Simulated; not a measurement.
**VN2: a relaxation**

Aim: relax the cell and atoms of VN2.

Computed with an electronic-structure code (DFT PBEsol, scalar-relativistic, plane waves, PAW, unless a step's input says otherwise).

## 1. The structure to begin with

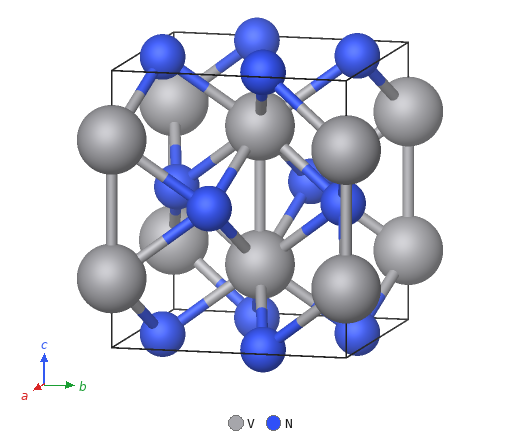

The starting structure, seen slightly off an axis (vanadium grey, nitrogen blue). Atoms on the faces are drawn again on the opposite ones. The cell drawn here is the conventional one.

As a file:

```xyz
6
Lattice="-2.1507 2.1507 2.4914 2.1507 -2.1507 2.4914 2.1507 2.1507 -2.4914" Properties=species:S:1:pos:R:3 pbc="T T T"
V     0.0000    0.0000    1.2457
V     0.0000    0.0000    3.7370
N     2.6459    0.4951    0.0000
N     1.6556    0.4951    2.4914
N    -0.4951    1.6556    2.4914
N     0.4951    1.6556    0.0000
```

Source of the structure: the Crystallography Open Database.

## 2. Probe: one point at the start

Input file input.yaml:

```yaml
crystal:
  lattice:
    - [-2.15075, 2.15075, 2.49135]
    - [2.15075, -2.15075, 2.49135]
    - [2.15075, 2.15075, -2.49135]
  atoms:
    - { symbol: V, position: [0.25, 0.25, 0.0], spin: 2.0 }
    - { symbol: V, position: [0.75, 0.75, 0.0], spin: 2.0 }
    - { symbol: "N", position: [0.1151, 0.6151, 0.7302] }
    - { symbol: "N", position: [0.6151, 0.8849, 0.5] }
    - { symbol: "N", position: [0.8849, 0.3849, 0.2698] }
    - { symbol: "N", position: [0.3849, 0.1151, 0.5] }
basis:
  ecutwfc: 420
kpoints:
  mp_grid: { grid: [6, 6, 6] }
hamiltonian:
  xc: pbesol
scf:
  occupations: { method: gaussian, width: 0.1 }
  lower_state_search: "off"
output:
  forces: true
  stress: true
  eigenvalues: true
  populations: true
magnetization:
  spin_polarized: true
```

Run with:

```console
> dft run input.yaml --threads 1 --pin off --max-ram 2560MiB --backend cpu --events-out ev --progress --plain --runs-dir out
```

Standard output, cut to the lines that bear on the results:

```text
[...]
SCF converged after 18 iterations
Magnetization: -0.0000 μB (23.0000 up, 23.0000 down)
Absolute magnetization: 0.0000 μB (∫|ρ↑−ρ↓|, with the PAW one-centre terms)
Spin contamination: 0.0000 ħ² per cell (⟨S²⟩ above its minimum at these occupations)
Per-site moments (μB) at R_I (Å): [(-1.6325924426095058e-6, 0.8787316032113226), (-1.632592442675037e-6, 0.8787316032113226), (3.870765837160771e-7, 0.5776492279774091), (3.870765836887298e-7, 0.5776492279774091), (3.870765836536705e-7, 0.5776492279774091), (3.870765837118538e-7, [...]
Free energy (F): -7287.747398 eV
[...]
E sigma→0 (E₀):  -7287.741056 eV
Entropy (-TS):   -0.012684 eV (-2.114 meV/atom)
Fermi energy:    17.219663 eV
[...]
--- Forces (eV/Å), atoms counted from 1 ---
  atom   1  V      0.00000000     0.00000000     0.00000000
  atom   2  V      0.00000000     0.00000000     0.00000000
  atom   3  N     -0.34869485    -0.34869485     0.00000000
  atom   4  N      0.34869485    -0.34869485    -0.00000000
  atom   5  N      0.34869485     0.34869485    -0.00000000
  atom   6  N     -0.34869485     0.34869485    -0.00000000
[...]
--- Stress (GPa, compression-positive) ---
      -12.232488       0.000000       0.000000
        0.000000     -12.232488      -0.000000
        0.000000      -0.000000     -10.356153
  P = ⅓ Tr σ = -11.6070 GPa (-116.070 kbar)
--- Band table (eV; the first three rows and the last of 60) ---
[...]
--- Löwdin populations: 6 sites ---
  site symbol       q [e]    m [muB]
     0      V     12.0515    -0.0000
     1      V     12.0515    -0.0000
     2      N      5.4204     0.0000
     3      N      5.4204     0.0000
     4      N      5.4204     0.0000
     5      N      5.4204     0.0000
  spilling = 0.004680 (of n_electrons = 46.000000)
```

It took 5 s on 1 thread of Intel Xeon 6975P-C (Granite Rapids), shared host; peak memory 0.42 GiB.

Per atom:

```tsv
atom	Löwdin electrons
V1	12.05
V2	12.05
N3	5.42
N4	5.42
N5	5.42
N6	5.42
```

The Löwdin counts miss 0.22 of the 46 electrons, which the atomic orbitals do not span, so they are no charges.

From the probe: pressure -11.6 GPa, largest force 0.49 eV/Å, gap on this mesh none (metal). Stress or forces are large, so a loose relaxation on a coarse mesh comes first.

## 3. Coarse relaxation

Input file input.yaml:

```yaml
crystal:
  lattice:
    - [-2.15075, 2.15075, 2.49135]
    - [2.15075, -2.15075, 2.49135]
    - [2.15075, 2.15075, -2.49135]
  atoms:
    - { symbol: V, position: [0.25, 0.25, 0.0] }
    - { symbol: V, position: [0.75, 0.75, 0.0] }
    - { symbol: "N", position: [0.1151, 0.6151, 0.7302] }
    - { symbol: "N", position: [0.6151, 0.8849, 0.5] }
    - { symbol: "N", position: [0.8849, 0.3849, 0.2698] }
    - { symbol: "N", position: [0.3849, 0.1151, 0.5] }
basis:
  ecutwfc: 420
kpoints:
  mp_grid: { grid: [6, 6, 6] }
hamiltonian:
  xc: pbesol
scf:
  occupations: { method: gaussian, width: 0.1 }
output:
  forces: true
  stress: true
  eigenvalues: true
relax:
  adjacent_minimum: "off"
  f_tol: 0.05
  max_steps: 80
  cell: { stress_tol: 0.5 }
```

Run with:

```console
> dft run input.yaml --threads 1 --pin off --max-ram 2560MiB --backend cpu --events-out ev --progress --plain --runs-dir out
```

Standard output:

```text
Warning: RAYON_NUM_THREADS=1 ignored (pool sized by the plan → 1); use --threads N
Engine: dft, x86_64-unknown-linux-gnu
Pseudopotentials: kind: paw
Pseudopotential: V, paw, valence charge 13, recommended cutoff 420 eV (normal), V.paw
Pseudopotential: N, paw, valence charge 5, recommended cutoff 420 eV (normal), N.paw
Functional definition: PBEsol
  exchange = pbesol_x
  correlation = pbesol_c
Crystal: 6 atoms, lattice volume = 46.097 Å³
Basis set: ecut = 420 eV, 873 PW (Γ), exchange–correlation on 54×54×54 points (8 copies of the dense FFT grid, shifted against one another)
Bands: 29, of which v1, the nominal top of the filled ones, is band 23 counted from 1 (22 counted from 0)
Symmetry: 16 space group operations
Space group: I4/mcm (ITA 140), of the structure as read, at distance tolerance 3.6e-5 Å
k-points: 30 of 216
Non-local potential: V, projectors of the file, l = 0: 3, l = 1: 2, l = 2: 3, l = 3: 1
Non-local potential: N, projectors of the file, l = 0: 2, l = 1: 2, l = 2: 1
PAW form: soft (Blöchl's): semilocal exchange-correlation on the pseudo side does not see the compensation charge
PAW frozen core: V, regenerated for the run's functional, and the local potential with it (the file was generated under x = pbe(κ = 0.804, μ = 0.2195149727645171), c = pbe(β = 0.06672455060314922))
PAW frozen core: N, regenerated for the run's functional, and the local potential with it (the file was generated under x = pbe(κ = 0.804, μ = 0.2195149727645171), c = pbe(β = 0.06672455060314922))
PAW one-centre angular grid: V, 590 points (default); XC on 64 Gauss nodes
PAW one-centre angular grid: N, 110 points (default); XC on 64 Gauss nodes
Initial density: superposition of atomic densities (neutral atoms: chi_scale 0, normalization atom), corrected by the library's trained network
Initial wavefunctions: pseudopotential atomic-orbital guess
Functional: x = pbesol(κ = 0.804, μ = 0.12345679012345678), c = pbesol(β = 0.046)
SCF iter   1: F=—  HF=-7287.780675 eV  |F-HF|=—  |Δ(HF+E_count)|=         —  Δρ=2.06e-2  dr2=1.35e-1  ethr=1.77e-3  ⟨swp⟩=5.3  Hψ=3226  notcnv=0
preconditioner: auto → Kerker (q_TF=auto, 2.727 Å⁻¹)  [metal: Δε(μ)=0.004 eV  Ē_g=9.346 eV  σ=0.100 eV  W_gap=0.02  n_scr=14 (ndim 8)  ℏωp=30.0 eV  f_vac=0.000  D(μ)=2.69/eV (n_scr^D=18)]
SCF iter   2: F=—  HF=-7287.754202 eV  |F-HF|=—  |Δ(HF+E_count)|=   2.65e-2  Δρ=9.64e-3  dr2=3.12e-2  ethr=2.93e-4  ⟨swp⟩=2.0  Hψ=1205  notcnv=0  defer=7
SCF iter   3: F=—  HF=-7287.747557 eV  |F-HF|=—  |Δ(HF+E_count)|=   6.64e-3  Δρ=1.36e-3  dr2=6.24e-4  ethr=6.78e-5  ⟨swp⟩=2.1  Hψ=1233  notcnv=0  defer=9
SCF iter   4: F=—  HF=-7287.747410 eV  |F-HF|=—  |Δ(HF+E_count)|=   1.47e-4  Δρ=2.42e-4  dr2=2.13e-5  ethr=1.36e-6  ⟨swp⟩=2.1  Hψ=1245  notcnv=0  defer=9
SCF iter   5: F=—  HF=-7287.747399 eV  |F-HF|=—  |Δ(HF+E_count)|=   1.18e-5  Δρ=6.27e-5  dr2=1.76e-6  ethr=4.64e-8  ⟨swp⟩=2.6  Hψ=1307  notcnv=0  defer=12
SCF iter   6: F=-7287.747398 eV  HF=-7287.747398 eV  |F-HF|=1.69e-8  |Δ(HF+E_count)|=   3.95e-7  Δρ=1.35e-5  dr2=5.91e-8  ethr=2.17e-10  ⟨swp⟩=6.3  Hψ=3791  notcnv=0
SCF 1 converged in 6 iterations: F = -7287.747398 eV  dr2 = 5.91e-8
relax step   1: F+E_penalty+E_count = -7287.74739825 eV  Δ(F+E_penalty+E_count) = +0.000e0 eV  max|allowed force component| = 3.487e-1 eV/Å  Δτ_max = 0.0000 Å  P = -11.607 GPa  Ω = 46.097 Å³  (6 SCF iters, dr2 threshold 1.00e-7 eV, accepted)
Crystal: 6 atoms, lattice volume = 45.082 Å³
Initial density: handed on by an earlier stage of this run
Initial wavefunctions: those handed on with the density
iter 1 solved again at ethr=1.21e-5 eV; its pass at ethr=3.10e-3 eV (dr2=5.57e-3 eV) is discarded
SCF iter   1: F=—  HF=-7287.806318 eV  |F-HF|=—  |Δ(HF+E_count)|=         —  Δρ=4.02e-3  dr2=5.69e-3  ethr=1.21e-5  ⟨swp⟩=1.3  Hψ=4710  notcnv=0
preconditioner: auto → Kerker (q_TF=auto, 2.737 Å⁻¹)  [metal: Δε(μ)=0.049 eV  Ē_g=9.565 eV  σ=0.100 eV  W_gap=0.27  n_scr=14 (ndim 8)  ℏωp=30.3 eV  f_vac=0.000  D(μ)=2.40/eV (n_scr^D=18)]
SCF iter   2: F=—  HF=-7287.805174 eV  |F-HF|=—  |Δ(HF+E_count)|=   1.14e-3  Δρ=1.87e-3  dr2=1.37e-3  ethr=1.21e-5  ⟨swp⟩=2.4  Hψ=1272  notcnv=0
SCF iter   3: F=—  HF=-7287.804793 eV  |F-HF|=—  |Δ(HF+E_count)|=   3.81e-4  Δρ=5.20e-4  dr2=1.54e-4  ethr=2.98e-6  ⟨swp⟩=2.1  Hψ=1267  notcnv=0
SCF iter   4: F=—  HF=-7287.804755 eV  |F-HF|=—  |Δ(HF+E_count)|=   3.83e-5  Δρ=9.55e-5  dr2=3.18e-6  ethr=3.34e-7  ⟨swp⟩=2.2  Hψ=1259  notcnv=0
iter 5 did not close the SCF: its close was put off for the readings that it lacked (scf_convergence_deferred on its scf_iter line)
SCF iter   5: F=-7287.804755 eV  HF=-7287.804755 eV  |F-HF|=3.11e-7  |Δ(HF+E_count)|=   9.27e-8  Δρ=3.86e-5  dr2=4.67e-7  ethr=6.92e-9  ⟨swp⟩=2.1  Hψ=1302  notcnv=0
SCF iter   6: F=-7287.804755 eV  HF=-7287.804755 eV  |F-HF|=2.20e-8  |Δ(HF+E_count)|=   5.14e-8  Δρ=9.40e-6  dr2=3.66e-8  ethr=1.01e-9  ⟨swp⟩=2.0  Hψ=3184  notcnv=0
SCF 2 converged in 6 iterations: F = -7287.804755 eV  dr2 = 3.66e-8
relax step   2: F+E_penalty+E_count = -7287.80475504 eV  Δ(F+E_penalty+E_count) = -5.736e-2 eV  max|allowed force component| = 2.078e-1 eV/Å  Δτ_max = 0.0012 Å  P = -4.104 GPa  Ω = 45.082 Å³  energy of the carried Pulay correction = +5.366e-3 eV  (6 SCF iters, dr2 threshold 6.00e-7 eV, accepted)
Crystal: 6 atoms, lattice volume = 44.568 Å³
iter 1 solved again at ethr=5.26e-6 eV; its pass at ethr=3.10e-3 eV (dr2=2.42e-3 eV) is discarded
SCF iter   1: F=—  HF=-7287.816431 eV  |F-HF|=—  |Δ(HF+E_count)|=         —  Δρ=2.62e-3  dr2=2.28e-3  ethr=5.26e-6  ⟨swp⟩=2.4  Hψ=4500  notcnv=0
preconditioner: auto → Kerker (q_TF=auto, 2.743 Å⁻¹)  [metal: Δε(μ)=0.055 eV  Ē_g=9.663 eV  σ=0.100 eV  W_gap=0.29  n_scr=14 (ndim 8)  ℏωp=30.5 eV  f_vac=0.000  D(μ)=2.33/eV (n_scr^D=18)]
SCF iter   2: F=—  HF=-7287.815968 eV  |F-HF|=—  |Δ(HF+E_count)|=   4.62e-4  Δρ=1.22e-3  dr2=5.26e-4  ethr=4.96e-6  ⟨swp⟩=2.4  Hψ=1317  notcnv=0
SCF iter   3: F=—  HF=-7287.815815 eV  |F-HF|=—  |Δ(HF+E_count)|=   1.54e-4  Δρ=3.05e-4  dr2=4.96e-5  ethr=1.14e-6  ⟨swp⟩=2.0  Hψ=1312  notcnv=0
SCF iter   4: F=—  HF=-7287.815802 eV  |F-HF|=—  |Δ(HF+E_count)|=   1.22e-5  Δρ=6.05e-5  dr2=1.40e-6  ethr=1.08e-7  ⟨swp⟩=2.5  Hψ=1319  notcnv=0
iter 5 did not close the SCF: its close was put off for the readings that it lacked (scf_convergence_deferred on its scf_iter line)
SCF iter   5: F=-7287.815802 eV  HF=-7287.815802 eV  |F-HF|=9.14e-8  |Δ(HF+E_count)|=   1.26e-7  Δρ=2.04e-5  dr2=1.29e-7  ethr=3.05e-9  ⟨swp⟩=2.1  Hψ=1256  notcnv=0
SCF iter   6: F=-7287.815802 eV  HF=-7287.815802 eV  |F-HF|=1.05e-8  |Δ(HF+E_count)|=   2.00e-8  Δρ=6.38e-6  dr2=1.59e-8  ethr=2.81e-10  ⟨swp⟩=1.8  Hψ=2763  notcnv=0
SCF 3 converged in 6 iterations: F = -7287.815802 eV  dr2 = 1.59e-8
relax step   3: F+E_penalty+E_count = -7287.81580220 eV  Δ(F+E_penalty+E_count) = -1.105e-2 eV  max|allowed force component| = 4.186e-2 eV/Å  Δτ_max = 0.0031 Å  P = +0.295 GPa  Ω = 44.568 Å³  energy of the carried Pulay correction = +8.131e-3 eV  (6 SCF iters, dr2 threshold 6.00e-7 eV, accepted)
Crystal: 6 atoms, lattice volume = 44.608 Å³
iter 1 solved again at ethr=5.06e-8 eV; its pass at ethr=3.10e-3 eV (dr2=2.33e-5 eV) is discarded
SCF iter   1: F=—  HF=-7287.815808 eV  |F-HF|=—  |Δ(HF+E_count)|=         —  Δρ=3.31e-4  dr2=2.76e-5  ethr=5.06e-8  ⟨swp⟩=2.3  Hψ=4547  notcnv=0
preconditioner: auto → Kerker (q_TF=auto, 2.742 Å⁻¹)  [metal: Δε(μ)=0.060 eV  Ē_g=9.656 eV  σ=0.100 eV  W_gap=0.32  n_scr=14 (ndim 8)  ℏωp=30.5 eV  f_vac=0.000  D(μ)=2.31/eV (n_scr^D=18)]
SCF iter   2: F=—  HF=-7287.815800 eV  |F-HF|=—  |Δ(HF+E_count)|=   8.20e-6  Δρ=1.70e-4  dr2=8.80e-6  ethr=5.06e-8  ⟨swp⟩=2.2  Hψ=1335  notcnv=0
iter 3 did not close the SCF: its close was put off for the readings that it lacked (scf_convergence_deferred on its scf_iter line)
SCF iter   3: F=-7287.815797 eV  HF=-7287.815797 eV  |F-HF|=2.28e-7  |Δ(HF+E_count)|=   2.66e-6  Δρ=2.93e-5  dr2=3.88e-7  ethr=1.91e-8  ⟨swp⟩=2.0  Hψ=1252  notcnv=0
iter 4 did not close the SCF: its close was put off for the readings that it lacked (scf_convergence_deferred on its scf_iter line)
SCF iter   4: F=-7287.815797 eV  HF=-7287.815797 eV  |F-HF|=2.37e-8  |Δ(HF+E_count)|=   1.24e-7  Δρ=8.68e-6  dr2=3.75e-8  ethr=8.43e-10  ⟨swp⟩=2.1  Hψ=1278  notcnv=0
iter 5 did not close the SCF: its close was put off for the readings that it lacked (scf_convergence_deferred on its scf_iter line)
SCF iter   5: F=-7287.815797 eV  HF=-7287.815797 eV  |F-HF|=3.67e-10  |Δ(HF+E_count)|=   6.82e-9  Δρ=1.98e-6  dr2=1.20e-9  ethr=8.15e-11  ⟨swp⟩=2.2  Hψ=1167  notcnv=0
SCF iter   6: F=-7287.815797 eV  HF=-7287.815797 eV  |F-HF|=3.18e-11  |Δ(HF+E_count)|=  5.73e-11  Δρ=4.72e-7  dr2=7.28e-11  ethr=2.60e-12  ⟨swp⟩=1.0  Hψ=2327  notcnv=0
SCF 4 converged in 6 iterations: F = -7287.815797 eV  dr2 = 7.28e-11
relax step   4: F+E_penalty+E_count = -7287.81579721 eV  Δ(F+E_penalty+E_count) = +4.990e-6 eV  max|allowed force component| = 1.453e-2 eV/Å  Δτ_max = 0.0008 Å  P = +0.083 GPa  Ω = 44.608 Å³  energy of the carried Pulay correction = +7.917e-3 eV  (6 SCF iters, dr2 threshold 6.00e-7 eV, accepted)
Initial wavefunctions: pseudopotential atomic-orbital guess (no wavefunctions were taken with the density)
iter 1 solved again at ethr=4.78e-8 eV; its pass at ethr=3.10e-3 eV (dr2=2.20e-5 eV) is discarded
SCF iter   1: F=—  HF=-7287.808769 eV  |F-HF|=—  |Δ(HF+E_count)|=         —  Δρ=2.29e-4  dr2=4.06e-6  ethr=4.78e-8  ⟨swp⟩=3.8  Hψ=5671  notcnv=0
SCF iter   2: F=—  HF=-7287.808766 eV  |F-HF|=—  |Δ(HF+E_count)|=   3.17e-6  Δρ=1.19e-4  dr2=8.24e-7  ethr=8.83e-9  ⟨swp⟩=2.5  Hψ=1247  notcnv=0
SCF iter   3: F=—  HF=-7287.808767 eV  |F-HF|=—  |Δ(HF+E_count)|=   1.04e-6  Δρ=1.67e-5  dr2=2.09e-8  ethr=1.79e-9  ⟨swp⟩=2.0  Hψ=1246  notcnv=0
iter 4 did not close the SCF: its close was put off for the readings that it lacked (scf_convergence_deferred on its scf_iter line)
SCF iter   4: F=-7287.808767 eV  HF=-7287.808767 eV  |F-HF|=6.94e-10  |Δ(HF+E_count)|=   1.98e-8  Δρ=1.88e-6  dr2=3.58e-10  ethr=4.55e-11  ⟨swp⟩=2.9  Hψ=1601  notcnv=0
iter 5 did not close the SCF: its close was put off for the readings that it lacked (scf_convergence_deferred on its scf_iter line)
SCF iter   5: F=-7287.808767 eV  HF=-7287.808767 eV  |F-HF|=1.51e-10  |Δ(HF+E_count)|=  7.59e-10  Δρ=8.06e-7  dr2=2.22e-10  ethr=1.00e-12  ⟨swp⟩=2.0  Hψ=1566  notcnv=0
SCF iter   6: F=-7287.808767 eV  HF=-7287.808767 eV  |F-HF|=9.09e-13  |Δ(HF+E_count)|=  2.18e-11  Δρ=1.07e-7  dr2=1.88e-12  ethr=1.00e-12  ⟨swp⟩=2.0  Hψ=2159  notcnv=0
SCF 5 converged in 6 iterations: F = -7287.808767 eV  dr2 = 1.88e-12
relax step   5: F+E_penalty+E_count = -7287.80876691 eV  Δ(F+E_penalty+E_count) = +7.030e-3 eV  max|allowed force component| = 1.386e-2 eV/Å  Δτ_max = 0.0000 Å  P = -0.134 GPa  Ω = 44.608 Å³  stress off target by 1.84e-1 GPa  SCF on the basis re-selected at this cell (its energy is not comparable with the rows above)  (6 SCF iters)
basis re-selected at this cell: Δ(F+E_penalty+E_count) = +7.030e-3 eV, ΔP = -0.217 GPa vs the last step (what re-selecting the basis moved, of the pressure what is left beyond the Pulay correction that the steps carried, after the strain that the cell walked since its last selection, with what the two solves' SCF thresholds leave and, on support functions, any second-order correction that the steps lacked; it is no measure of the basis error at this ecutwfc). This SCF's stress stands 1.84e-1 GPa from its target on what of the cell is left free (relax.cell.stress_tol is 5.00e-1 GPa) and its largest allowed force component is 1.39e-2 eV/Å (relax.f_tol is 5.00e-2 eV/Å): within both
SCF converged after 6 iterations
Free energy (F): -7287.808767 eV
Harris-Foulkes:  -7287.808767 eV  (|F-HF|=9.09e-13)
Internal energy: -7287.797240 eV  (E = F + TS)
E sigma→0 (E₀):  -7287.803003 eV
Entropy (-TS):   -0.011527 eV (-1.921 meV/atom)
Fermi energy:    17.963937 eV
--- Per-component energies (eV) ---
  E_band       = -157.916117
  E_kinetic    = 1203.644192
  E_local      = -2145.366811  (includes V_loc(G=0)·N_el)
  E_nonlocal   = 90.698091
  E_hartree    = 899.417256
  E_xc         = -500.283554
  E_vxc        = -638.231841  (∫ρ·V_xc dr)
  E_paw        = -2660.170269  (= ΣΔE_a)
  E_vpaw       = -467.495156  (= ΣTr[D̂ρ^β])
  E_aug_tail   = 0.000870  (compensation charges beyond the density's cutoff)
  E_ewald      = -4176.148768
  E_core_change = 0.411753  (= ΣΔE_core)
  E_smearing   = -0.011527  (= −TS)
  E_closure    = 0.000000  (closes the sum)
  Σ components = -7287.808767   (vs F -7287.808767, Δ=0.00e0)
--- Forces (eV/Å), atoms counted from 1 ---
  atom   1  V     -0.00000000     0.00000000     0.00000000
  atom   2  V      0.00000000     0.00000000     0.00000000
  atom   3  N     -0.01385933    -0.01385933    -0.00000000
  atom   4  N      0.01385933    -0.01385933    -0.00000000
  atom   5  N      0.01385933     0.01385933     0.00000000
  atom   6  N     -0.01385933     0.01385933     0.00000000
  max |Σ_I F_I| component: 2.43e-17 eV/Å
--- Stress (GPa, compression-positive) ---
       -0.183797       0.000000       0.000000
        0.000000      -0.183797       0.000000
        0.000000      -0.000000      -0.033380
  P = ⅓ Tr σ = -0.1337 GPa (-1.337 kbar)
--- Band table (eV; the first three rows and the last of 30) ---
  k-point 0: bands = ["-47.3772", "-47.1881", "-21.6426", "-21.3434", "-21.3434", "-21.3308", "-21.3308", "-20.6734", "-4.3214", "-1.2304", "4.7014", "4.7014", "8.8705", "9.2052", "9.4614", "11.0761", "11.0761", "13.9635", "14.5935", "14.8800", "15.2076", "15.2596", "15.2596", "18.7822", "18.9153", "18.9153", "19.3682", "20.0349", "20.3055"]
  k-point 1: bands = ["-47.3726", "-47.1919", "-21.6531", "-21.3883", "-21.3498", "-21.3255", "-21.3026", "-20.6694", "-4.0576", "-1.5127", "4.8931", "5.0140", "7.8483", "8.9590", "9.6120", "10.9330", "12.8591", "13.6742", "14.1290", "14.4629", "14.9362", "15.3193", "15.4927", "18.5914", "18.8245", "18.9438", "19.1841", "20.2966", "20.4789"]
  k-point 2: bands = ["-47.3635", "-47.1996", "-21.6741", "-21.5017", "-21.3628", "-21.3149", "-21.2204", "-20.6613", "-3.4409", "-1.9744", "4.1273", "5.3057", "8.5330", "9.1356", "10.2968", "10.7022", "13.2382", "13.2706", "13.2771", "13.2775", "15.1812", "15.2894", "16.1516", "17.9482", "18.6946", "19.1894", "19.5620", "20.3081", "20.5737"]
  k-point 29: bands = ["-47.3413", "-47.2193", "-21.7350", "-21.5159", "-21.5159", "-21.1957", "-21.1957", "-20.6426", "-2.6844", "-2.4187", "4.9148", "4.9148", "7.1668", "10.2532", "10.2532", "11.1233", "11.2217", "11.5022", "13.0675", "15.7518", "15.7518", "17.7202", "17.7640", "17.8114", "17.9139", "18.0112", "19.9643", "19.9643", "19.9826"]
--- Relaxed structure (4 steps of the walk, 4 accepted, 1 SCFs on fresh bases) ---
  F+E_penalty+E_count = -7287.80876691 eV   max|allowed force component| = 1.386e-2 eV/Å   (the final SCF, on the basis selected at the relaxed cell)
  cell:  # Å, volume = 44.6076 Å³
    - [-2.1277737170668374, 2.1277737170668374, 2.4631892457433384]
    - [2.1277737170668374, -2.1277737170668374, 2.4631892457433384]
    - [2.1277737170668374, 2.1277737170668374, -2.4631892457433384]
  atoms:
    - { symbol: V, position: [0.25, 0.25, -3.7807817243479164e-20] }
    - { symbol: V, position: [0.75, 0.75, -3.780781724347902e-20] }
    - { symbol: N, position: [0.11425928761579274, 0.6142592876157927, 0.7285185752315855] }
    - { symbol: N, position: [0.6142592876157925, 0.8857407123842074, 0.5] }
    - { symbol: N, position: [0.8857407123842076, 0.38574071238420743, 0.27148142476841475] }
    - { symbol: N, position: [0.3857407123842074, 0.11425928761579264, 0.5] }
```

Run time: 6.4 s. Hardware: 1 thread of Intel Xeon 6975P-C (Granite Rapids), shared host; peak memory 0.4 GiB.

The steps of the relaxation:

```csv
step,energy from step 1 (eV/cell),largest force component (eV/Å),pressure (GPa),volume (Å³)
1,0.0000,0.3487,-11.61,46.10
2,-0.0574,0.2078,-4.10,45.08
3,-0.0684,0.0419,0.30,44.57
4,-0.0684,0.0145,0.08,44.61
5,-0.0614,0.0139,-0.13,44.61
```

Step 1 is the start. Step 5 repeats the geometry before it on a plane-wave basis chosen anew for that cell, so its energy need not be comparable with the rows above.

Lengths and angles in the start's conventional setting:

|  | before | after | change |
| --- | --- | --- | --- |
| a (Å) | 4.301 | 4.256 | -1.1 % |
| b (Å) | 4.301 | 4.256 | -1.1 % |
| c (Å) | 4.983 | 4.926 | -1.1 % |
| volume (Å³/atom) | 7.68 | 7.43 | -3.2 % |
| shortest distance (Å) | 1.400 | 1.375 | -1.8 % |
| space group (0.01 Å) | I4/mcm | I4/mcm | same |

The run keeps the 16 symmetry operations of the start, so it could not have lowered the symmetry.

(Continued in part 2 of 2.)
